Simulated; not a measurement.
# EuAl4Si2Rh: parallel and opposed starts, part 2 of 2

Does EuAl4Si2Rh prefer parallel or opposed moments?

Plane-wave spin-polarised DFT; first run at PBEsol with U = 6 eV on Eu f; each input names its own settings.

So far, largest site moment (μB): step 2 (run 1 (ferro +)) 6.88.

### 3. Run 2 (antiferro q=(1/2,1/2,0) +−) (continued)

Level of this step: PBEsol with U = 6 eV on Eu f; plane-wave spin-polarised DFT, collinear, default PAW files, self-consistent single point.

Site moment by atom:

```tsv
atom	site moment (μB)
Eu1	6.88
Eu2	-6.88
Al3	0.00
Al4	0.00
Al5	0.00
Al6	0.00
Al7	0.00
Al8	0.00
Al9	0.00
Al10	0.00
Si11	0.00
Si12	0.00
Si13	0.00
Si14	0.00
Rh15	-0.01
Rh16	0.01
```

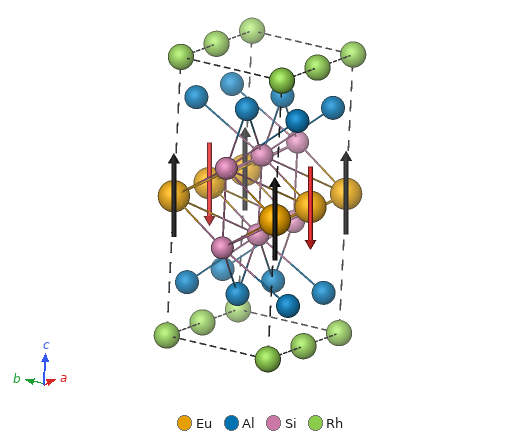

Site moment as arrows, the longest 6.88 μB. Up and down stand for the sign. Arrows give size and sign along the axis of quantisation, drawn up and down the page. The two directions have two colours. Some periodic images of atoms are drawn too.

The run ends antiferromagnetic, with moments up to 6.88 μB, 0.128 meV an atom above the first run in free energy.

### 4. Order 3, typed as antiferro q=(0,1/2,0) +−

A self-consistent run from these starting moments shows which magnetic state they lead to.

The cell is doubled to 16 atoms to hold this order.

This run holds the same structure in another cell (a 8.352 → 4.176 Å, b 5.906 → 8.352 Å, γ 45.0 → 90.0°).

Contents of input.yaml:

```yaml
crystal:
  lattice:
    - [4.176, 0.0, 0.0]
    - [0.0, 8.352, 0.0]
    - [0.0, 0.0, 8.289]
  atoms:
    - { symbol: Eu, position: [0.0, 0.0, 0.5], spin: 7.0 }
    - { symbol: Eu, position: [0.0, 0.5, 0.5], spin: -7.0 }
    - { symbol: Al, position: [0.0, 0.25, 0.168] }
    - { symbol: Al, position: [0.0, 0.75, 0.168] }
    - { symbol: Al, position: [0.5, 0.0, 0.168] }
    - { symbol: Al, position: [0.5, 0.5, 0.168] }
    - { symbol: Al, position: [0.0, 0.25, 0.832] }
    - { symbol: Al, position: [0.0, 0.75, 0.832] }
    - { symbol: Al, position: [0.5, 0.0, 0.832] }
    - { symbol: Al, position: [0.5, 0.5, 0.832] }
    - { symbol: Si, position: [0.5, 0.25, 0.3574] }
    - { symbol: Si, position: [0.5, 0.75, 0.3574] }
    - { symbol: Si, position: [0.5, 0.25, 0.6426] }
    - { symbol: Si, position: [0.5, 0.75, 0.6426] }
    - { symbol: Rh, position: [0.0, 0.0, 0.0] }
    - { symbol: Rh, position: [0.0, 0.5, 0.0] }
magnetization:
  spin_polarized: true
kpoints:
  mp_grid: { grid: [8, 4, 4] }
hamiltonian:
  xc: pbesol
  hubbard:
    sites: [{ species: Eu, l: f, u_eff: 6.0 }]
    projectors: ortho-atomic
scf:
  occupations: { method: fermi_dirac, width: 0.05 }
  lower_state_search: "off"
checkpoint:
  write: ground.run
  compress: false
  write_wavefunctions: false
  write_every: 100000
```

On the command line:

```console
dft run input.yaml --threads 8 --pin off --max-ram 15360MiB --backend cpu --events-out ev --progress --plain --runs-dir out
```

Numbers of over 12 decimals in the logs are rounded to 6 here.

Output:

```text
[...]
Crystal: 16 atoms, lattice volume = 289.103 Å³
Basis set: ecut = 420 eV, 5621 PW (Γ)
Bands: 77, of which v1, the nominal top of the filled ones, is band 54 counted from 1 (53 counted from 0)
Symmetry: 8 space group operations
[...]
k-points: 45 of 128
[...]
Starting moments: Σ|m| = 14 μB on 2 of 16 sites
[...]
Free energy (F): -36697.436920 eV
[...]
Internal energy: -36697.406249 eV  (E = F + TS)
E sigma→0 (E₀):  -36697.421584 eV
Entropy (-TS):   -0.030671 eV (-1.917 meV/atom)
Fermi energy:    10.298190 eV
[...]
Occupation matrices written to <dir>
[key lines of the parts left out:]
SCF converged after 16 iterations
Magnetization: 0.0000 μB (54.0000 up, 54.0000 down)
```

Run time: 25 s. Hardware: 8 threads of Intel Xeon at 2.70GHz, shared host; peak memory 2.6 GiB; 3 min of CPU time.

Site moment by atom:

```tsv
atom	site moment (μB)
Eu1	6.89
Eu2	-6.89
Al3	0.00
Al4	0.00
Al5	0.00
Al6	0.00
Al7	0.00
Al8	0.00
Al9	0.00
Al10	0.00
Si11	0.00
Si12	0.00
Si13	0.00
Si14	0.00
Rh15	0.01
Rh16	-0.01
```

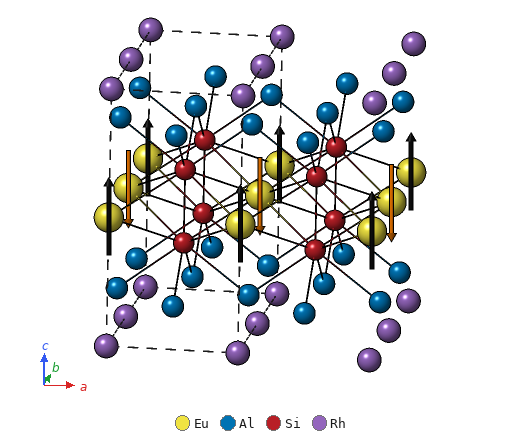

Site moment as arrows, the longest 6.89 μB. Up and down stand for the sign. Arrows give size and sign along the axis of quantisation, drawn up and down the page. The two directions have two colours. 2×1×1 cells are drawn. Some periodic images of atoms are drawn too.

The run ends antiferromagnetic, with moments up to 6.89 μB, 0.169 meV an atom below the first run in free energy.

### 5. Energies of the orders

Lowest of the starts tried; no proof of the ground state. Ranking, by row:

```tsv
typed order	final state	order kept	energy over the lowest (meV an atom)	energy (meV a magnetic atom)	largest moment (μB)	net moment (μB a cell)	atoms
antiferro q=(0,1/2,0) +-	antiferromagnetic	yes	0	0	6.885	0	16
ferro +	ferromagnetic	yes	0.169	1.353	6.882	7.006	8
antiferro q=(1/2,1/2,0) +-	antiferromagnetic	yes	0.297	2.379	6.883	0	16
```

### 6. Against a Heisenberg model

Couplings from a run on the lowest state (constrained moments), the nearest shells, then any above a tenth of the largest J:

```tsv
pair	distance (Å)	mean J (meV)	range within the shell (meV)
Eu–Eu	4.18	0.287	0.16
Eu–Eu	5.91	-0.186	0
Eu–Eu	8.29	0.0950	0
Eu–Eu	8.35	0.0450	0
Eu–Eu	9.28	0.00181	0
Eu–Eu	9.34	-0.0679	0
Eu–Eu	10.18	-0.0132	0
```

With E = −Σ J e·e over ordered pairs, summed pair by pair out to 11.77 Å, the orders cost (meV a magnetic atom):

```tsv
typed order	self-consistent	from the couplings
antiferro q=(0,1/2,0) +-	0.0	0.0
ferro +	1.4	1.4
antiferro q=(1/2,1/2,0) +-	2.4	2.6
```

### 7. Summary of results

| Item | Value |
| --- | --- |
| lowest state found | antiferromagnetic (typed antiferro q=(0,1/2,0) +−) |
| largest site moment in that state | 6.89 μB |
| net moment a cell in that state | 0 μB |
| next state | ferromagnetic, 1.35 meV a magnetic atom higher |

**Reading.** Of the runs that finished, the antiferromagnetic state from the start «antiferro q=(0,1/2,0) +−» lies lowest, with moments up to 6.89 μB, 1.4 meV a magnetic atom below the next, a ferromagnetic state. The two lowest states lie so close that the mesh, the functional or spin–orbit coupling could swap them. The moments on Eu change by no more than 1 % between the orders, so they keep their size. The couplings rank the orders as the self-consistent runs do; the largest miss is 0.254 meV, on an order at 2.38 meV.

Caveats: Only free energies at a smearing of 0.05 eV are compared; with states at the Fermi level the differences shift at zero width. Only 3 distinct end states were reached, which is no proof of the ground state: further patterns and wavevectors are not in the ranking. The cell is a database entry; whether it is the phase that this substance takes at low temperature was not checked, so the results belong to this structure alone. The program's own search for lower states was off in the run that this rests on. The 4f shell is half filled, so it carries no orbital moment to first order.

[Logs and program files are shortened in this print: banners, set-up blocks, solver, clock and traceback lines can be left out without a mark of their own.]

[Logs are printed without paths, hosts, clocks, repeated set-up lines and the standing remarks that a program may print on its own settings, such as how far it seeks lower states.]

[Hosts, paths, dates, database ids (printed as entryN), source tags and the programs' standing remarks are cut or masked in the printed files.]

[Where a cell is said to come from a database of computed structures, the database is the Materials Project.]
